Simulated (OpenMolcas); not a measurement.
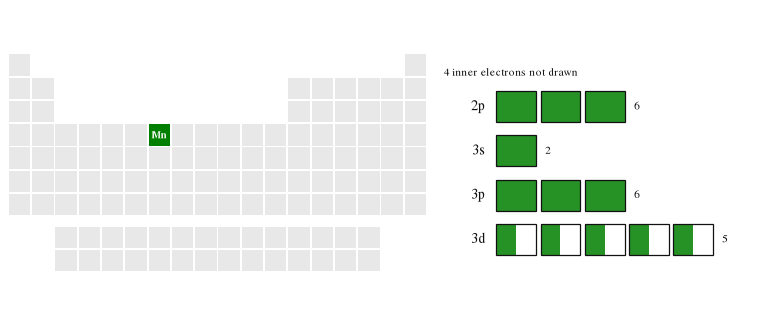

Left, the place of manganese in the periodic table; right, the outer shells of the leading configuration of the lowest level: a box for each of the 2l + 1 orbitals, shaded by the share of the shell that is filled, with the electron count at the right.

**Multiconfigurational calculation: Mn²⁺ (part 1 of 2)**

- system: Mn²⁺, among 5 point charges of −1.2 e at 1.82 Å, square pyramid (C4v), axial distortion 0.92, whose field is part of the energies.
- method: state-averaged CASSCF, active space 5 electrons in the shell 3d, basis ANO-RCC-VDZP, DKH2 scalar Hamiltonian, spin-orbit coupling by RASSI with atomic mean-field integrals (OpenMolcas)

**Results in brief**

```tsv
quantity	value
outcome	converged
energy of the lowest spin-free term	−1160.19430 hartree
energy of the lowest spin-orbit level	−1160.19437 hartree
largest spread among components of a term	0.0 cm⁻¹
hardware	1 thread of Arm Neoverse N1, 24 GiB of memory available, shared host
wall time	41 s
```

**Remarks**

Without dynamic correlation the splittings between terms come out too large, often by 20 to 50 %. Limits: point charges lack covalency, field too small at true ligand charges; small active space favours high spin, ground spin may be wrong.

**The input**
```
&GATEWAY
Coord
1

Mn 0.0 0.0 0.0
Basis=ANO-RCC-VDZP
Group=NoSym
NoMove
AngMom=0.0 0.0 0.0
AMFI
XField
5 Angstrom 0
1.820000 0.000000 0.000000 -1.200000
0.000000 1.820000 0.000000 -1.200000
-1.820000 0.000000 0.000000 -1.200000
0.000000 -1.820000 0.000000 -1.200000
0.000000 0.000000 1.674400 -1.200000
&SEWARD
&RASSCF
FileOrb=start.orb
Symmetry=1
Spin=6
nActEl=5 0 0
Inactive=9
Ras2=5
CIRoot=1 1 1
SDav=1
CIMx=300
Iter=120 100
PrWF=0.3
OrbListing=Nothing
MaxOrb=0
>>> COPY $Project.JobIph JOB001
&RASSCF
FileOrb=start.orb
Symmetry=1
Spin=4
nActEl=5 0 0
Inactive=9
Ras2=5
CIRoot=24 24 1
SDav=24
CIMx=300
Iter=120 100
PrWF=0.3
OrbListing=Nothing
MaxOrb=0
>>> COPY $Project.JobIph JOB002
&RASSCF
FileOrb=start.orb
Symmetry=1
Spin=2
nActEl=5 0 0
Inactive=9
Ras2=5
CIRoot=75 75 1
SDav=75
CIMx=300
Iter=120 100
PrWF=0.3
OrbListing=Nothing
MaxOrb=0
>>> COPY $Project.JobIph JOB003
&RASSI
NrOfJobIphs=3 1 24 75
1
1 2 3 4 5 6 7 8 9 10 11 12 13 14 15 16 17 18 19 20 21 22 23 24
1 2 3 4 5 6 7 8 9 10 11 12 13 14 15 16 17 18 19 20 21 22 23 24 25 26 27
28 29 30 31 32 33 34 35 36 37 38 39 40 41 42 43 44 45 46 47 48 49 50 51
52 53 54 55 56 57 58 59 60 61 62 63 64 65 66 67 68 69 70 71 72 73 74 75
IphNames
JOB001
JOB002
JOB003
EJob
SpinOrbit
DIPRint=1.0
SOCoupling=1000.0
Subsets=2
Property=9
'ANGMOM' 1 'ANGMOM' 2 'ANGMOM' 3 'MLTPL  1' 1 'MLTPL  1' 2 'MLTPL  1' 3
'AMFI' 1 'AMFI' 2 'AMFI' 3
SOProperty=3
'ANGMOM' 1 'ANGMOM' 2 'ANGMOM' 3
```

The file start.orb holds starting orbitals from an earlier step. A driver script formed the levels outside the program, from RASSI's spin-orbit matrix and the active-space energies, averaged over the components of each term or state.

Run as:
```bash
OMP_NUM_THREADS=1 MOLCAS_MEM=1689 MOLCAS_PROJECT=a pymolcas a.inp > a.log  # once for each step of the input, in one work folder
```

**The program's output (extracts)**
```
--- SEWARD ---
Basis set label: MN.ANO-RCC...5S4P2D1F.

      Electronic valence basis set:
      ------------------
      Associated Effective Charge  25.000000 au
      Associated Actual Charge     25.000000 au
      Nuclear Model: Point charge

      Shell  nPrim  nBasis  Cartesian Spherical Contaminant
         s      21       5        X
         p      15       4        X
         d      10       2                 X
         f       6       1                 X
                  Relativistic Douglas-Kroll-Hess integrals:
                    - DKH order of Hamiltonian: 2
                    - DKH order of Properties : 0
                  Atomic mean-field integrals
--- RASSCF ---
Wave function specifications:
      -----------------------------

      Number of closed shell electrons          18
      Number of electrons in active shells       5
      Max number of holes in RAS1 space          0
      Max nr of electrons in RAS3 space          0
      Number of inactive orbitals                9
      Number of active orbitals                  5
      Number of secondary orbitals              20
      Spin quantum number                      2.5
      State symmetry                             1
Orbital specifications:
      -----------------------

      Symmetry species                           1
                                                 a
      Frozen orbitals                            0
      Inactive orbitals                          9
      Active orbitals                            5
      RAS1 orbitals                              0
      RAS2 orbitals                              5
      RAS3 orbitals                              0
      Secondary orbitals                        20
      Deleted orbitals                           0
      Number of basis functions                 34
      Number of CSFs                             1
      Number of root(s) required                 1
      Iter CI   SX   CI       RASSCF       Energy    max ROT     max BLB   max BLB  Level Ln srch  Step   QN
          iter iter root      energy       change     param      element    value   shift minimum  type update
 Nr of preliminary CI iterations:   1
      Total energies have been shifted. Add                -1000.00 au
        1   1    9    1  -160.13867025    0.00E+00  -1.01E-01*  14  27 1  1.29E-01*  0.34   0.00    SX    NO
        2   1    9    1  -160.17988248   -4.12E-02*  6.69E-02    9  22 1  8.42E-02*  0.43   0.00    SX    NO
        3   1    8    1  -160.18826820   -8.39E-03* -2.79E-02    8  21 1 -3.73E-02*  0.37   0.00    SX    NO
        4   1    8    1  -160.19106571   -2.80E-03* -2.83E-02    9  22 1  1.54E-02*  0.39   0.00    SX    NO
        5   1    8    1  -160.19232736   -1.26E-03*  3.96E-02    9  22 1 -1.30E-02*  0.37   1.37    QN   YES
        6   1    8    1  -160.19349845   -1.17E-03*  4.63E-02    9  22 1 -1.35E-02*  0.36   2.34    LS   YES
        7   1    8    1  -160.19402883   -5.30E-04* -1.09E-02    9  22 1 -1.54E-02*  0.34   1.14    QN   YES
        8   1    7    1  -160.19426586   -2.37E-04* -4.32E-03    9  22 1 -3.06E-03*  0.34   1.40    LS   YES
        9   1    7    1  -160.19428690   -2.10E-05* -2.64E-03   14  27 1 -2.18E-03*  0.34   1.01    QN   YES
       10   1    7    1  -160.19430062   -1.37E-05* -1.28E-03    7  20 1  7.67E-04*  0.34   1.49    LS   YES
       11   1    6    1  -160.19430226   -1.64E-06* -4.16E-04   12  16 1 -2.43E-04*  0.34   1.00    QN   YES
       12   1    6    1  -160.19430251   -2.52E-07* -1.74E-04   12  16 1 -9.14E-05   0.34   1.42    LS   YES
       13   1    5    1  -160.19430254   -2.40E-08* -8.84E-05    9  12 1  9.69E-05   0.34   1.00    QN   YES
       14   1    5    1  -160.19430256   -2.22E-08*  3.45E-05    9  22 1 -1.15E-05   0.34   1.04    QN   YES
       15   1    4    1  -160.19430256   -6.86E-10   6.39E-06   11  30 1 -2.47E-06   0.34   1.24    QN   YES
      Convergence after 15 iterations
       16   1    4    1  -160.19430256   -3.57E-11   6.39E-06   13  20 1  3.95E-07   0.34   1.24    QN   YES
      Natural orbitals and occupation numbers for root  1
      sym 1:   1.000000   1.000000   1.000000   1.000000   1.000000
::    RASSCF root number  1 Total energy:  -1160.19430256
--- RASSCF ---
Wave function specifications:
      -----------------------------

      Number of closed shell electrons          18
      Number of electrons in active shells       5
      Max number of holes in RAS1 space          0
      Max nr of electrons in RAS3 space          0
      Number of inactive orbitals                9
      Number of active orbitals                  5
      Number of secondary orbitals              20
      Spin quantum number                      1.5
      State symmetry                             1
Orbital specifications:
      -----------------------

      Symmetry species                           1
                                                 a
      Frozen orbitals                            0
      Inactive orbitals                          9
      Active orbitals                            5
      RAS1 orbitals                              0
      RAS2 orbitals                              5
      RAS3 orbitals                              0
      Secondary orbitals                        20
      Deleted orbitals                           0
      Number of basis functions                 34
      Number of CSFs                            24
      Number of root(s) required                24
      Iter CI   SX   CI       RASSCF       Energy    max ROT     max BLB   max BLB  Level Ln srch  Step   QN
          iter iter root      energy       change     param      element    value   shift minimum  type update
 Nr of preliminary CI iterations:   1
      Total energies have been shifted. Add                -1000.00 au
        1   1    7    0  -160.01357718    0.00E+00   1.80E-02   14  27 1 -2.73E-02*  0.32   0.00    SX    NO
        2   1    8    0  -160.01498365   -1.41E-03*  9.80E-03    7  22 1 -2.59E-02*  0.29   0.00    SX    NO
        3   1    8    0  -160.01523204   -2.48E-04* -5.07E-03    7  22 1  1.13E-02*  0.31   0.00    SX    NO
        4   1    8    0  -160.01531905   -8.70E-05* -4.70E-03    7  22 1 -8.02E-03*  0.30   0.00    SX    NO
        5   1    7    0  -160.01535468   -3.56E-05* -1.19E-03    7  22 1  5.42E-03*  0.30   0.64    QN   YES
        6   1    7    0  -160.01537749   -2.28E-05*  1.47E-03    7  22 1  5.52E-04*  0.30   1.15    QN   YES
        7   1    6    0  -160.01538092   -3.43E-06*  1.82E-03   12  15 1  3.87E-04*  0.30   2.25    LS   YES
        8   1    7    0  -160.01538245   -1.53E-06* -9.14E-04    7  22 1 -8.32E-04*  0.30   1.01    QN   YES
        9   1    6    0  -160.01538335   -8.99E-07*  3.55E-04    7  22 1 -1.96E-04*  0.30   1.36    QN   YES
       10   1    5    0  -160.01538342   -7.03E-08* -1.30E-05    7  19 1 -9.39E-06   0.30   1.01    QN   YES
       11   1    4    0  -160.01538342   -2.82E-10  -5.48E-06    9  20 1  3.05E-06   0.30   1.50    QN   YES
      Convergence after 11 iterations
       12   1    4    0  -160.01538342   -4.39E-11  -5.48E-06    7  22 1 -4.05E-07   0.30   1.50    QN   YES
      Natural orbitals and occupation numbers for root  1
      sym 1:   1.831162   1.000000   1.000000   1.000000   0.168838
      Natural orbitals and occupation numbers for root  2
      sym 1:   0.950537   1.043949   1.634769   1.009600   0.361145
      Natural orbitals and occupation numbers for root  3
      sym 1:   1.043949   0.950537   1.009600   1.634769   0.361145
::    RASSCF root number  1 Total energy:  -1160.06640163
::    RASSCF root number  2 Total energy:  -1160.06589173
::    RASSCF root number  3 Total energy:  -1160.06589173
::    RASSCF root number  4 Total energy:  -1160.06382806
::    RASSCF root number  5 Total energy:  -1160.06202093
::    RASSCF root number  6 Total energy:  -1160.05525980
::    RASSCF root number  7 Total energy:  -1160.05405872
::    RASSCF root number  8 Total energy:  -1160.05269217
::    RASSCF root number  9 Total energy:  -1160.05269217
::    RASSCF root number 10 Total energy:  -1160.04459072
::    RASSCF root number 11 Total energy:  -1160.04459072
::    RASSCF root number 12 Total energy:  -1160.02914485
::    RASSCF root number 13 Total energy:  -1160.02521972
::    RASSCF root number 14 Total energy:  -1160.02422832
::    RASSCF root number 15 Total energy:  -1160.01874663
::    RASSCF root number 16 Total energy:  -1160.00964892
::    RASSCF root number 17 Total energy:  -1160.00964892
::    RASSCF root number 18 Total energy:  -1159.95567485
::    RASSCF root number 19 Total energy:  -1159.95548106
::    RASSCF root number 20 Total energy:  -1159.95548106
::    RASSCF root number 21 Total energy:  -1159.95409370
::    RASSCF root number 22 Total energy:  -1159.93714661
::    RASSCF root number 23 Total energy:  -1159.93714661
::    RASSCF root number 24 Total energy:  -1159.92962243
--- RASSCF ---
Wave function specifications:
      -----------------------------

      Number of closed shell electrons          18
      Number of electrons in active shells       5
      Max number of holes in RAS1 space          0
      Max nr of electrons in RAS3 space          0
      Number of inactive orbitals                9
      Number of active orbitals                  5
      Number of secondary orbitals              20
      Spin quantum number                      0.5
      State symmetry                             1
Orbital specifications:
      -----------------------

      Symmetry species                           1
                                                 a
      Frozen orbitals                            0
      Inactive orbitals                          9
      Active orbitals                            5
      RAS1 orbitals                              0
      RAS2 orbitals                              5
      RAS3 orbitals                              0
      Secondary orbitals                        20
      Deleted orbitals                           0
      Number of basis functions                 34
      Number of CSFs                            75
      Number of root(s) required                75
      Iter CI   SX   CI       RASSCF       Energy    max ROT     max BLB   max BLB  Level Ln srch  Step   QN
          iter iter root      energy       change     param      element    value   shift minimum  type update
 Nr of preliminary CI iterations:   1
      Total energies have been shifted. Add                -1000.00 au
        1   1    7    0  -159.90908666    0.00E+00   1.03E-02   14  27 1 -1.61E-02*  0.29   0.00    SX    NO
        2   1    8    0  -159.90956008   -4.73E-04*  3.73E-03    7  22 1 -1.64E-02*  0.28   0.00    SX    NO
        3   1    8    0  -159.90964533   -8.52E-05* -2.82E-03    7  22 1  7.69E-03*  0.29   0.00    SX    NO
        4   1    8    0  -159.90967752   -3.22E-05* -1.73E-03    7  22 1 -5.94E-03*  0.28   0.00    SX    NO
        5   1    7    0  -159.90969168   -1.42E-05* -6.94E-04    7  22 1  4.02E-03*  0.28   0.60    LS   YES
        6   1    6    0  -159.90970351   -1.18E-05* -2.69E-04   12  26 1  1.39E-04*  0.28   1.00    QN   YES
        7   1    6    0  -159.90970395   -4.38E-07* -3.99E-04   12  15 1  7.86E-05   0.28   2.49    LS   YES
        8   1    6    0  -159.90970419   -2.43E-07* -1.05E-04    7  22 1  1.07E-04*  0.28   1.00    QN   YES
        9   1    6    0  -159.90970422   -3.09E-08* -6.09E-05    7  22 1  4.16E-05   0.28   1.53    QN   YES
       10   1    4    0  -159.90970422   -4.61E-09   2.67E-06    7  25 1  3.29E-06   0.28   1.01    QN   YES
      Convergence after 10 iterations
       11   1    4    0  -159.90970422   -3.89E-11   2.67E-06    7  22 1 -1.05E-06   0.28   1.01    QN   YES
      Natural orbitals and occupation numbers for root  1
      sym 1:   1.616793   1.091684   1.000000   1.000000   0.291523
      Natural orbitals and occupation numbers for root  2
      sym 1:   1.593901   0.722990   1.278727   1.052384   0.351998
      Natural orbitals and occupation numbers for root  3
      sym 1:   1.593901   1.052384   1.278727   0.722990   0.351998
::    RASSCF root number  1 Total energy:  -1160.00807314
::    RASSCF root number  2 Total energy:  -1160.00578954
::    RASSCF root number  3 Total energy:  -1160.00578954
::    RASSCF root number  4 Total energy:  -1160.00284146
::    RASSCF root number  5 Total energy:  -1160.00144525
::    RASSCF root number  6 Total energy:  -1160.00060056
::    RASSCF root number  7 Total energy:  -1159.99976798
::    RASSCF root number  8 Total energy:  -1159.99713057
::    RASSCF root number  9 Total energy:  -1159.99680595
::    RASSCF root number 10 Total energy:  -1159.99680595
::    RASSCF root number 11 Total energy:  -1159.99488618
::    RASSCF root number 12 Total energy:  -1159.99488618
::    RASSCF root number 13 Total energy:  -1159.99350848
::    RASSCF root number 14 Total energy:  -1159.98396662
::    RASSCF root number 15 Total energy:  -1159.98396662
::    RASSCF root number 16 Total energy:  -1159.98394167
::    RASSCF root number 17 Total energy:  -1159.97710574
::    RASSCF root number 18 Total energy:  -1159.97452770
::    RASSCF root number 19 Total energy:  -1159.97317359
::    RASSCF root number 20 Total energy:  -1159.97200844
::    RASSCF root number 21 Total energy:  -1159.97200844
::    RASSCF root number 22 Total energy:  -1159.96842769
::    RASSCF root number 23 Total energy:  -1159.96842769
::    RASSCF root number 24 Total energy:  -1159.96466119
::    RASSCF root number 25 Total energy:  -1159.96222162
::    RASSCF root number 26 Total energy:  -1159.96180365
::    RASSCF root number 27 Total energy:  -1159.96180365
::    RASSCF root number 28 Total energy:  -1159.96022434
::    RASSCF root number 29 Total energy:  -1159.95891428
::    RASSCF root number 30 Total energy:  -1159.95680405
```

(Continued in part 2.)
